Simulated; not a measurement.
# Ta2O5: what the fields show

Input file:

```
crystal:
  lattice:
    - [3.8414080139, 0.0, 0.0]
    - [0.0, 3.86271575, 0.0]
    - [-1.8189421445, 0.0, 6.5289594201]
  atoms:
    - { symbol: Ta, position: [0.35046927, 0.0, 0.20868547] }
    - { symbol: Ta, position: [0.64953073, 0.0, 0.79131453] }
    - { symbol: O, position: [0.5, 0.0, 0.5] }
    - { symbol: O, position: [0.81023943, 0.0, 0.12937875] }
    - { symbol: O, position: [0.18976057, 0.0, 0.87062125] }
    - { symbol: O, position: [0.3378757, 0.5, 0.20167071] }
    - { symbol: O, position: [0.6621243, 0.5, 0.79832929] }
hamiltonian:
  xc: rpbe
  pseudopotentials: { kind: paw }
  dispersion: d4
kpoints:
  mp_grid: { grid: [7, 7, 4] }
scf:
  occupations: { method: fermi_dirac, width: 0.05 }
output:
  forces: true
  stress: true
  eigenvalues: true
  write_density: true
  write_potential: true
  elf: true
  volumetric_format: npy
relax:
  f_tol: 0.01
  max_steps: 40
  cell: { stress_tol: 0.05 }
```

Command:

```sh
dft run input.yaml --threads 4 --pin off --max-ram 11264MiB --backend cpu --events-out ev --progress --plain --runs-dir out
```

Below, planes, directions and counts refer to the standardised cell (a = 3.86 Å, b = 13.11 Å, c = 3.88 Å, α = 90.00°, β = 90.00°, γ = 89.90°).

The fields are those of the run's last geometry, not of the input's.

Space group P2/m; a structure from a database of computed crystals, not necessarily the ambient phase.

Computed with Kohn-Sham DFT of a periodic cell, RPBE with D4, built-in PAW.

The density is the valence pseudo-density of a PAW calculation; it isn't the true density close to the nuclei.

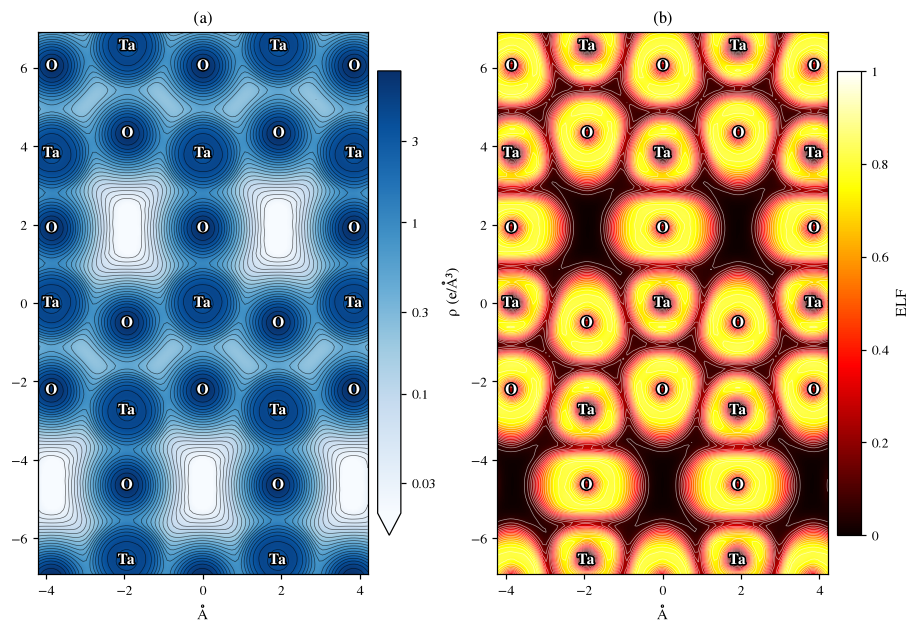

Figure 1. (a) valence pseudo-density; (b) electron localisation function on the (001) plane of the standardised cell.

Describe what can be read from this map.

Answer.
- The section cuts through Ta and O sites.
- Ta–O (1.91 Å): ρ is about 1.1 e/Å³ halfway; the ELF peaks at about 0.80 in the valence shell of O, 0.5 Å from its nucleus, and drops to about 0.25 between the two atoms; no localised pair shows between them.
- Ta–O (2.00 Å): the density is about 0.86 e/Å³ at the midpoint; the ELF peaks at about 0.80 in the valence shell of O, 0.6 Å from its nucleus, and drops to about 0.20 between the two atoms: no localised pair shows between them.
- Between the atoms the lowest density in this plane is 0.01 e/Å³.
- The features right at Ta lie inside the PAW spheres, where the map follows smoothed inner orbitals and isn't to be read closely.

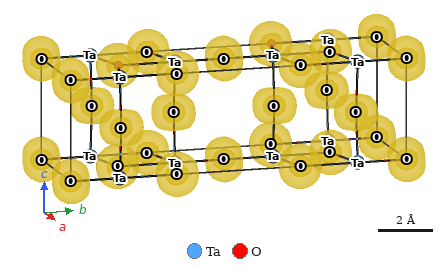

Figure 2. Isosurface of the ELF at 0.75 (yellow), seen slightly off an axis. Core shells and regions of very low density are left out. Sticks mark near contacts.

Describe the localisation domains.

Answer. The ELF exceeds this value in ten regions wrapped around O (the valence shell of each), counted in one cell of 14 atoms. Regions shared between cells count once.


 Ta–O (1.99 Å): the ELF peaks at about 0.85 in the valence shell of O, 0.6 Å from its nucleus, and drops to about 0.20 between the two atoms: no shared electron pair shows on this line.

Does the calculation make it a metal, or give it a gap?

Answer. It is gapped, with a Kohn–Sham gap of 2.3 eV on the k-point mesh (the band edges may lie off the mesh, which would make the gap smaller).

Time and hardware: the RPBE+D4 cell relaxation behind this (7 atoms in its input) took 8.5 s of wall time on 4 threads of AMD EPYC 9R45 (Zen 5), with a peak memory of 0.58 GiB. The host was shared, so the time is rough. The program was a development build.
